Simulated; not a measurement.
**N_O in HfO2 (P2_1/c), charge 0**

Aim: the structure, spin and electronic states of N_O in HfO2 (P2_1/c) with charge 0. The model is a cell of 96 host atoms with 1 O taken out and 1 N put in.

Calculated with an electronic-structure code; plane-wave PAW DFT, r2SCAN; relaxation and single points of a defect supercell.

## (1) The structure

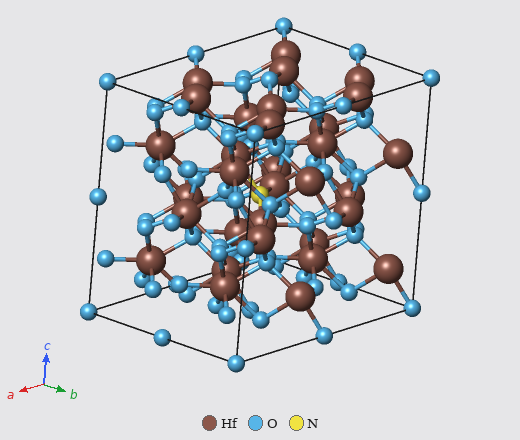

The starting structure, seen from a free direction (hafnium brown, oxygen blue, nitrogen yellow). Bonds to atoms that aren't drawn are left out. Some periodic images of atoms are drawn too.

The cell holds 96 atoms: 32 Hf, 63 O and 1 N. Cell: a = 10.229 Å, b = 10.363 Å, c = 10.593 Å, α = 90.0°, β = 99.5°, γ = 90.0°. It derives from HfO2 (space group P2_1/c). Nearest the centre at fractional (0.535, 0.583, 0.422): N84 at 0.00 Å, Hf73 at 2.04 Å, Hf2 at 2.05 Å, Hf88 at 2.14 Å, O91 at 2.53 Å, O22 at 2.57 Å, O93 at 2.79 Å, O81 at 2.79 Å.

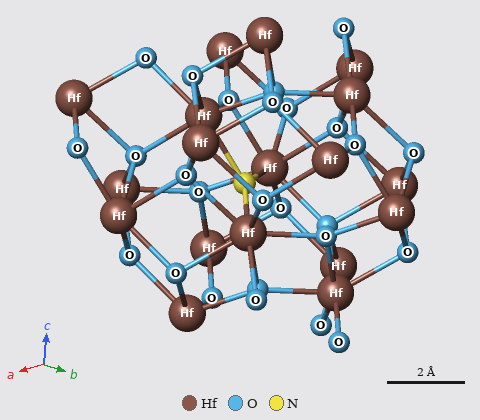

The atoms within 5 Å of the centre.

Known beforehand: the electronic dielectric constant, principal values (4.69, 5.07, 5.10), and the static one, principal values (14.94, 18.84, 20.97), from a response run on this crystal (DFPT, PBEsol) at that run's own cell.

The cell's shortest repeat is 10.2 Å.

Spin is on, and the cell's moment is fixed at 1 μB.

## (2) Relaxing the atoms, r2SCAN

Each atom starts 0.05 Å or so off its site in a random direction. Forces are taken at one point at (¼, ¼, ¼). The electron count is odd, so at least one spin is unpaired; this run locks the moment at 1 μB.

Contents of q0_M1.relax/input.yaml:

```yaml
crystal:
  lattice:
    - [10.2294522, 0.0, 0.00878038]
    - [0.0, 10.36262891, 0.0]
    - [-1.75043947, 0.0, 10.44767384]
  atoms:
    - { symbol: Hf, position: [0.13808868, 0.22908634, 0.35413073] }
    - { symbol: Hf, position: [0.36191132, 0.47908634, 0.39586927] }
    - { symbol: Hf, position: [0.36191132, 0.27091366, 0.14586927] }
    - { symbol: Hf, position: [0.13808868, 0.02091366, 0.10413073] }
    - { symbol: O, position: [0.22399851, 0.37118579, 0.48921099] }
    - { symbol: O, position: [0.27600149, 0.12118579, 0.26078901] }
    - { symbol: O, position: [0.27600149, 0.12881421, 0.01078901] }
    - { symbol: O, position: [0.22399851, 0.37881421, 0.23921099] }
    - { symbol: O, position: [0.03497133, 0.16673775, 0.17213158] }
    - { symbol: O, position: [0.46502867, 0.41673775, 0.07786842] }
    - { symbol: O, position: [0.46502867, 0.33326225, 0.32786842] }
    - { symbol: O, position: [0.03497133, 0.08326225, 0.42213158] }
    - { symbol: Hf, position: [0.13808868, 0.22908634, 0.85413073] }
    - { symbol: Hf, position: [0.36191132, 0.47908634, 0.89586927] }
    - { symbol: Hf, position: [0.36191132, 0.27091366, 0.64586927] }
    - { symbol: Hf, position: [0.13808868, 0.02091366, 0.60413073] }
    - { symbol: O, position: [0.22399851, 0.37118579, 0.98921099] }
    - { symbol: O, position: [0.27600149, 0.12118579, 0.76078901] }
    - { symbol: O, position: [0.27600149, 0.12881421, 0.51078901] }
    - { symbol: O, position: [0.22399851, 0.37881421, 0.73921099] }
    - { symbol: O, position: [0.03497133, 0.16673775, 0.67213158] }
    - { symbol: O, position: [0.46502867, 0.41673775, 0.57786842] }
    - { symbol: O, position: [0.46502867, 0.33326225, 0.82786842] }
    - { symbol: O, position: [0.03497133, 0.08326225, 0.92213158] }
    - { symbol: Hf, position: [0.13808868, 0.72908634, 0.35413073] }
    - { symbol: Hf, position: [0.36191132, 0.97908634, 0.39586927] }
    - { symbol: Hf, position: [0.36191132, 0.77091366, 0.14586927] }
    - { symbol: Hf, position: [0.13808868, 0.52091366, 0.10413073] }
    - { symbol: O, position: [0.22399851, 0.87118579, 0.48921099] }
    - { symbol: O, position: [0.27600149, 0.62118579, 0.26078901] }
    - { symbol: O, position: [0.27600149, 0.62881421, 0.01078901] }
    - { symbol: O, position: [0.22399851, 0.87881421, 0.23921099] }
    - { symbol: O, position: [0.03497133, 0.66673775, 0.17213158] }
    - { symbol: O, position: [0.46502867, 0.91673775, 0.07786842] }
    - { symbol: O, position: [0.46502867, 0.83326225, 0.32786842] }
    - { symbol: O, position: [0.03497133, 0.58326225, 0.42213158] }
    - { symbol: Hf, position: [0.13808868, 0.72908634, 0.85413073] }
    - { symbol: Hf, position: [0.36191132, 0.97908634, 0.89586927] }
    - { symbol: Hf, position: [0.36191132, 0.77091366, 0.64586927] }
    - { symbol: Hf, position: [0.13808868, 0.52091366, 0.60413073] }
    - { symbol: O, position: [0.22399851, 0.87118579, 0.98921099] }
    - { symbol: O, position: [0.27600149, 0.62118579, 0.76078901] }
    - { symbol: O, position: [0.27600149, 0.62881421, 0.51078901] }
    - { symbol: O, position: [0.22399851, 0.87881421, 0.73921099] }
    - { symbol: O, position: [0.03497133, 0.66673775, 0.67213158] }
    - { symbol: O, position: [0.46502867, 0.91673775, 0.57786842] }
[... 2 lines left out ...]
    - { symbol: Hf, position: [0.63808868, 0.22908634, 0.35413073] }
    - { symbol: Hf, position: [0.86191132, 0.47908634, 0.39586927] }
    - { symbol: Hf, position: [0.86191132, 0.27091366, 0.14586927] }
    - { symbol: Hf, position: [0.63808868, 0.02091366, 0.10413073] }
[... 8 lines left out ...]
    - { symbol: Hf, position: [0.63808868, 0.22908634, 0.85413073] }
    - { symbol: Hf, position: [0.86191132, 0.47908634, 0.89586927] }
    - { symbol: Hf, position: [0.86191132, 0.27091366, 0.64586927] }
    - { symbol: Hf, position: [0.63808868, 0.02091366, 0.60413073] }
[... 8 lines left out ...]
    - { symbol: Hf, position: [0.63808868, 0.72908634, 0.35413073] }
    - { symbol: Hf, position: [0.86191132, 0.97908634, 0.39586927] }
    - { symbol: Hf, position: [0.86191132, 0.77091366, 0.14586927] }
    - { symbol: Hf, position: [0.63808868, 0.52091366, 0.10413073] }
[... 7 lines left out ...]
    - { symbol: "N", position: [0.53497133, 0.58326225, 0.42213158] }
    - { symbol: Hf, position: [0.63808868, 0.72908634, 0.85413073] }
    - { symbol: Hf, position: [0.86191132, 0.97908634, 0.89586927] }
    - { symbol: Hf, position: [0.86191132, 0.77091366, 0.64586927] }
    - { symbol: Hf, position: [0.63808868, 0.52091366, 0.60413073] }
    - { symbol: O, position: [0.72399851, 0.87118579, 0.98921099] }
    - { symbol: O, position: [0.77600149, 0.62118579, 0.76078901] }
    - { symbol: O, position: [0.77600149, 0.62881421, 0.51078901] }
    - { symbol: O, position: [0.72399851, 0.87881421, 0.73921099] }
    - { symbol: O, position: [0.53497133, 0.66673775, 0.67213158] }
    - { symbol: O, position: [0.96502867, 0.91673775, 0.57786842] }
    - { symbol: O, position: [0.96502867, 0.83326225, 0.82786842] }
    - { symbol: O, position: [0.53497133, 0.58326225, 0.92213158] }
  host:
    repeats: [2, 2, 2]
    atoms:
      - { symbol: Hf, position: [0.27617736, 0.45817268, 0.70826145] }
      - { symbol: Hf, position: [0.72382264, 0.95817268, 0.79173855] }
      # ... 10 more atoms of the perfect host
basis:
  ecutwfc: 500
  xc_grid: 2
hamiltonian:
  xc: r2scan
  pseudopotentials: { kind: paw, paw: { folder: soft_1 } }
kpoints:
  mp_grid: { grid: [1, 1, 1], shift: [0.25, 0.25, 0.25] }
magnetization:
  spin_polarized: true
  initial_magnetization: 1
  spin_locking: { lock_magnetization: hard }
scf:
  occupations: { method: fixed }
  max_iter: 80
output:
  forces: true
  charged_corrections:
    epsilon: [[5.04, 0.0, 0.14], [0.0, 5.07, 0.0], [0.14, 0.0, 4.75]]
    static_epsilon: [[20.65, 0.0, 1.35], [0.0, 18.84, 0.0], [1.35, 0.0, 15.26]]
    defect_position: [0.534971, 0.583262, 0.422132]
relax:
  f_tol: 0.02
  max_steps: 80
  random_displacement: { amplitude: 0.05, seed: 2919 }
checkpoint:
  write: "../q0_M1.relax.run"
  compress: false
  write_wavefunctions: true
  write_every: 100000
```

Started as:

```console
$ dft run input.yaml --threads 6 --pin off --max-ram 37683MiB --backend cuda --events-out ev --progress --plain --runs-dir out
```

Numbers of over 12 decimals in the logs are rounded to 6 here.

The program printed:

```text
[... repeated set-up lines and file paths are left out, and long positions are rounded to six places ...]
Warning: This run holds its total moment fixed (magnetization.spin_locking.lock_magnetization: hard) and mixes its density by anderson or broyden (scf.mixing.algorithm, typed or taken by auto). [...]
Engine: dft, x86_64-unknown-linux-gnu
Pseudopotentials: kind: paw
Pseudopotential: Hf, paw, valence charge 26, recommended cutoff 500 eV (meta_gga), soft_1/Hf.paw
Pseudopotential: O, paw, valence charge 6, recommended cutoff 500 eV (meta_gga), soft_1/O.paw
Pseudopotential: N, paw, valence charge 5, recommended cutoff 500 eV (meta_gga), soft_1/N.paw
Functional definition: r2SCAN
  parameter k0 = 0.174
  parameter k1 = 0.065
  parameter a1 = 4.9479
  exchange = r2scan_x(k0 = k0, k1 = k1, a1 = a1)
  correlation = r2scan_c
device memory: the entry about to start is reckoned to put 11.5 GiB on a device that reports 65.7 GiB free
GPU FFT provider: cuFFT
GPU libraries: cuBLAS 13.8.2, cuFFT 12.4.0, cuSOLVER 12.3.4
Crystal: 96 atoms, lattice volume = 1107.655 Å³
Basis set: ecut = 500 eV, 28081 PW (Γ), exchange–correlation on 150×160×160 points (8 copies of the dense FFT grid, shifted against one another)
Bands: 730, of which v1, the nominal top of the filled ones, is band 608 counted from 1 (607 counted from 0)
Symmetry: 1 space group operations
k-points: 1
Non-local potential: Hf, projectors of the file, l = 0: 3, l = 1: 2, l = 2: 2, l = 3: 3
Non-local potential: O, projectors of the file, l = 0: 2, l = 1: 2, l = 2: 1
Non-local potential: N, projectors of the file, l = 0: 2, l = 1: 2, l = 2: 1
PAW form: soft (Blöchl's): semilocal exchange-correlation on the pseudo side does not see the compensation charge
PAW frozen core: Hf, regenerated for the run's functional (the file was generated under x = pbe(κ = 0.804, μ = 0.219515), c = pbe(β = 0.066725))
PAW frozen core: O, regenerated for the run's functional (the file was generated under x = pbe(κ = 0.804, μ = 0.219515), c = pbe(β = 0.066725))
PAW frozen core: N, regenerated for the run's functional (the file was generated under x = pbe(κ = 0.804, μ = 0.219515), c = pbe(β = 0.066725))
PAW one-centre angular grid: Hf, 974 points (default); XC on 224 Gauss nodes
PAW one-centre angular grid: O, 302 points (default); XC on 160 Gauss nodes
PAW one-centre angular grid: N, 302 points (default); XC on 160 Gauss nodes
Initial density: superposition of atomic densities (chi_scale 0.1, normalization cell, long waves kept (reshape's long-wave potential 0.24 eV rms))
Starting moments: Σ|m| = 1 μB on 96 of 96 sites
Initial wavefunctions: pseudopotential atomic-orbital guess
GPU buffer pool allocated for 480000 grid points (all kernels)
GPU transforms: local potential: pruned to the plane-wave sphere, on 75×75×80; band sums: pruned to the plane-wave sphere, on 75×80×80
Functional: x = r2scan, c = r2scan; τ floored in thin density (d = 2e-4 eV/Å³)
SCF iter   1: F=—  HF=-539893.751299 eV  |F-HF|=—  |Δ(HF+E_count)|=         —  Δρ=4.75e-2 (↑4.60e-2 ↓4.75e-2)  dr2=9.45e1  dr2_τ=1.51e0  dr2_m=9.94e-2  M=1.000 μB ∫|m|=1.098 μB  β_m=1.20  ethr=3.10e-3  ⟨swp⟩=4.0  Hψ=3933  notcnv=0  defer=232
preconditioner: auto → Resta (q_TF=auto, 2.771 Å⁻¹)  ε∞=4.6  [insulator: Δε(μ)=0.194 eV  Ē_g=20.022 eV  n_scr=414 (ndim 8)  ℏωp=37.9 eV  f_vac=0.008  ε∞_Penn≈4.6]
spin=Collinear: Resta preconditioning applied to the charge; magnetization (m = ρ↑ − ρ↓) channel mixes plain (no charge-response kernel on spin).
SCF iter   2: F=—  HF=-539882.614790 eV  |F-HF|=—  |Δ(HF+E_count)|=    1.11e1  Δρ=3.18e-2 (↑3.15e-2 ↓3.18e-2)  dr2=3.79e1  dr2_τ=5.31e-1  dr2_m=2.42e-1  M=1.000 μB ∫|m|=1.331 μB  β_m=1.20  ethr=3.10e-3  ⟨swp⟩=2.5  Hψ=2469  notcnv=0  defer=234  κ⁻¹=1.0e0(r=1)
SCF iter   3: F=—  HF=-539880.647092 eV  |F-HF|=—  |Δ(HF+E_count)|=    1.97e0  Δρ=1.88e-2 (↑1.80e-2 ↓1.88e-2)  dr2=1.25e1  dr2_τ=1.99e-1  dr2_m=1.35e-1  M=1.000 μB ∫|m|=1.387 μB  β_m=1.20  ethr=3.10e-3  ⟨swp⟩=2.5  Hψ=2452  notcnv=0  defer=232  κ⁻¹=1.8e-1(r=2)
SCF iter   4: F=—  HF=-539879.905536 eV  |F-HF|=—  |Δ(HF+E_count)|=   7.42e-1  Δρ=9.25e-3 (↑9.25e-3 ↓8.56e-3)  dr2=3.30e0  dr2_τ=6.36e-2  dr2_m=3.39e-2  M=1.000 μB ∫|m|=1.215 μB  β_m=1.20  ethr=1.03e-3  ⟨swp⟩=2.5  Hψ=2268  notcnv=0  defer=237  κ⁻¹=6.8e-2(r=3)
SCF iter   5: F=—  HF=-539879.893232 eV  |F-HF|=—  |Δ(HF+E_count)|=   1.23e-2  Δρ=4.16e-3 (↑4.12e-3 ↓4.16e-3)  dr2=5.48e-1  dr2_τ=1.04e-2  dr2_m=2.89e-3  M=1.000 μB ∫|m|=1.157 μB  β_m=1.20  ethr=2.72e-4  ⟨swp⟩=2.5  Hψ=2645  notcnv=0  defer=240  κ⁻¹=9.7e-3(r=4)
SCF iter   6: F=—  HF=-539880.054390 eV  |F-HF|=—  |Δ(HF+E_count)|=   1.61e-1  Δρ=2.95e-3 (↑2.93e-3 ↓2.95e-3)  dr2=2.79e-1  dr2_τ=4.59e-3  dr2_m=5.83e-4  M=1.000 μB ∫|m|=1.148 μB  β_m=1.20  ethr=4.51e-5  ⟨swp⟩=2.5  Hψ=2066  notcnv=0  defer=241  κ⁻¹=1.4e-3(r=5)
SCF iter   7: F=—  HF=-539880.139322 eV  |F-HF|=—  |Δ(HF+E_count)|=   8.49e-2  Δρ=9.10e-4 (↑9.10e-4 ↓9.05e-4)  dr2=2.87e-2  dr2_τ=4.46e-4  dr2_m=5.73e-4  M=1.000 μB ∫|m|=1.145 μB  β_m=1.20  ethr=2.29e-5  ⟨swp⟩=3.0  Hψ=2451  notcnv=0  defer=241  κ⁻¹=2.7e-4(r=6)
[...]
relax step   3: F+E_penalty+E_count = -539882.35533998 eV  Δ(F+E_penalty+E_count) = -8.036e-1 eV  max|allowed force component| = 3.644e-1 eV/Å  Δτ_max = 0.1353 Å  (9 SCF iters, dr2 threshold 5.68e-5 eV, accepted)
relax step   4: F+E_penalty+E_count = -539882.39450301 eV  Δ(F+E_penalty+E_count) = -3.916e-2 eV  max|allowed force component| = 1.128e-1 eV/Å  Δτ_max = 0.0727 Å  (8 SCF iters, dr2 threshold 1.94e-5 eV, accepted)
relax step   5: F+E_penalty+E_count = -539882.39833538 eV  Δ(F+E_penalty+E_count) = -3.832e-3 eV  max|allowed force component| = 1.260e-1 eV/Å  Δτ_max = 0.0100 Å  (8 SCF iters, dr2 threshold 1.22e-6 eV, accepted)
relax step   6: F+E_penalty+E_count = -539882.39952718 eV  Δ(F+E_penalty+E_count) = -1.192e-3 eV  max|allowed force component| = 1.875e-2 eV/Å  Δτ_max = 0.0092 Å  (7 SCF iters, dr2 threshold 1.52e-6 eV, accepted)
[...]
relax step   7: F+E_penalty+E_count = -539882.39952727 eV  Δ(F+E_penalty+E_count) = -8.929e-8 eV  max|allowed force component| = 1.899e-2 eV/Å  Δτ_max = 0.0000 Å  (3 SCF iters, accepted)
NSCF: frozen V_eff on 1 k-points
the band table was solved once a step of the walk had ended and its energy, with any forces and stress, was formed, with the checks that follow a solve (6142 applications of the Hamiltonian). They found nothing against the state; [...]
iter 1 solved again at ethr=6.92e-12 eV; its pass at ethr=3.10e-3 eV (dr2=8.41e-8 eV) is discarded
SCF iter   1: F=—  HF=-539882.399527 eV  |F-HF|=—  |Δ(HF+E_count)|=         —  Δρ=1.50e-6 (↑1.46e-6 ↓1.50e-6)  dr2=8.40e-8  dr2_τ=1.36e-9  dr2_m=9.66e-10  M=1.000 μB ∫|m|=1.145 μB  β_m=1.20  ethr=6.92e-12  ⟨swp⟩=2.0  Hψ=5267  notcnv=0
SCF iter   2: F=-539882.399527 eV  HF=-539882.399527 eV  |F-HF|=9.43e-9  |Δ(HF+E_count)|=   1.32e-8  Δρ=1.11e-6 (↑1.08e-6 ↓1.11e-6)  dr2=5.14e-8  dr2_τ=4.18e-10  dr2_m=1.00e-10  M=1.000 μB ∫|m|=1.145 μB  ethr=6.91e-12  ⟨swp⟩=3.0  Hψ=3898  notcnv=0
SCF 8 converged in 2 iterations: F = -539882.399527 eV  dr2 = 5.14e-8
NSCF: frozen V_eff on 1 k-points
the band table was solved once a step of the walk had ended and its energy, with any forces and stress, was formed, with the checks that follow a solve (4533 applications of the Hamiltonian). They found nothing against the state; [...]
SCF converged after 2 iterations
Stability not checked: this state was not tested for a lower state beside it, because the mixer in use, unlike msr1, does not test its closes by its own steps (another_mixer; see scf.mixing.algorithm and scf.lower_state_search)
Magnetization: 1.0000 μB (608.0000 up, 607.0000 down)
Absolute magnetization: 1.1492 μB (∫|ρ↑−ρ↓|, with the PAW one-centre terms)
Spin contamination: 0.0063 ħ² per cell (⟨S²⟩ above its minimum at these occupations)
Per-site moments (μB) at R_I (Å): [(-1.476748600491594e-5, 0.838459), (-0.00302492, 0.841187), (0.000345535, 0.843378), [... 93 left out ...]
Free energy (F): -539882.399527 eV
Harris-Foulkes:  -539882.399527 eV  (|F-HF|=9.43e-9)
Internal energy: -539882.399527 eV  (E = F + TS)
E sigma→0 (E₀):  -539882.399527 eV
Fermi energy:    13.028975 (↑ 12.769108, ↓ 13.028975) eV
--- Per-component energies (eV) ---
  E_band       = -2234.568929
  E_kinetic    = 23820.889306
  E_local      = -236606.470942  (includes V_loc(G=0)·N_el)
  E_nonlocal   = 5256.767535
  E_hartree    = 112505.595005
  E_xc         = -12619.579341
  E_vxc        = -15527.114289  (∫ρ·V_xc dr)
  E_paw        = -257669.580266  (= ΣΔE_a)
  E_vpaw       = -5048.295735  (= ΣTr[D̂ρ^β])
  E_aug_tail   = 0.019997  (compensation charges beyond the density's cutoff)
  E_vtau       = 858.441576  (kinetic-family band-sum trace: ∫τ·v_τ [+ j·A + Jᵃ·Aᵃ] dr)
  E_ewald      = -174578.288698
  E_core_change = 8.247876  (= ΣΔE_core)
  E_smearing   = -0.000000  (= −TS)
  E_closure    = 0.000000  (closes the sum)
  Σ components = -539882.399527   (vs F -539882.399527, Δ=0.00e0)
--- Forces (eV/Å), atoms counted from 1 ---
  atom   1  Hf    -0.00375699     0.00401082     0.00045800
  atom   2  Hf     0.00903586     0.01906380     0.00099962
  [... 8 atoms left out ...]
  atom  11  O      0.00278111    -0.00507069    -0.00259727
  [... 10 atoms left out ...]
  atom  22  O     -0.00096328    -0.00546478     0.00805721
  [... 12 atoms left out ...]
  atom  35  O     -0.00023927     0.00016355    -0.00254863
  [... 37 atoms left out ...]
  atom  73  Hf     0.00030205    -0.00004294    -0.00140731
  [... 7 atoms left out ...]
  atom  81  O     -0.00635770    -0.01157669     0.00923527
  [... 2 atoms left out ...]
  atom  84  N     -0.01453254     0.00034692    -0.01017268
  [... 3 atoms left out ...]
  atom  88  Hf     0.00058396     0.01442795    -0.01548155
  [... 2 atoms left out ...]
  atom  91  O     -0.00169939    -0.00209357     0.00493343
  [... 1 atom left out ...]
  atom  93  O     -0.00073800    -0.00409887     0.00089648
  [... 3 atoms left out ...]
  max |Σ_I F_I| component: 5.62e-3 eV/Å
--- Band table (eV) ---
  k-point 0 ↑: bands = ["-49.3854", "-49.3809", "-49.3774", "-49.3756", [... 722 left out ...] "21.8417", "21.8599", "21.8796", "21.9109"]
  k-point 0 ↓: bands = ["-49.3851", "-49.3802", "-49.3772", "-49.3754", [... 722 left out ...] "21.8491", "21.8636", "21.8882", "21.9336"]
--- Relaxed structure (7 steps of the walk, 7 accepted, 0 SCFs on fresh bases) ---
  F+E_penalty+E_count = -539882.39952727 eV   max|allowed force component| = 1.899e-2 eV/Å
  atoms:
    - { symbol: Hf, position: [0.137674, 0.228016, 0.354185] }
    - { symbol: Hf, position: [0.356568, 0.476073, 0.395818] }
    [... 8 atoms left out ...]
    - { symbol: O, position: [0.465236, 0.334257, 0.328820] }
    [... 10 atoms left out ...]
    - { symbol: O, position: [0.463192, 0.415656, 0.580514] }
    [... 12 atoms left out ...]
    - { symbol: O, position: [0.466141, 0.830893, 0.329822] }
    [... 37 atoms left out ...]
    - { symbol: Hf, position: [0.642865, 0.732391, 0.352585] }
    [... 7 atoms left out ...]
    - { symbol: O, position: [0.538926, 0.671752, 0.167064] }
    [... 2 atoms left out ...]
    - { symbol: N, position: [0.533456, 0.582529, 0.418411] }
    [... 3 atoms left out ...]
    - { symbol: Hf, position: [0.637359, 0.520337, 0.605053] }
    [... 2 atoms left out ...]
    - { symbol: O, position: [0.779503, 0.629368, 0.510506] }
    [... 1 atom left out ...]
    - { symbol: O, position: [0.535256, 0.668107, 0.669070] }
    [... 3 atoms left out ...]
```

Run time: 30 s. Hardware: 1 × NVIDIA H100 80GB HBM3 with 6 threads of AMD EPYC 7R13 (Zen 3), shared host; peak memory 4.3 GiB; 57 s of CPU time.

[end of part 1 of 2]

[Logs are printed without paths, hosts, clocks, repeated set-up lines and the standing remarks that a program may print on its own settings, such as how far it seeks lower states.]

[Hosts, paths, dates, database ids (printed as entryN), source tags and the programs' standing remarks are cut or masked in the printed files.]

[A defect's name tells the site on which it was built; relaxed atoms can leave that site.]

[For some hosts the program warned that the k-mesh of the response run may be too coarse for force constants and the static dielectric constant; such warnings are not shown here.]
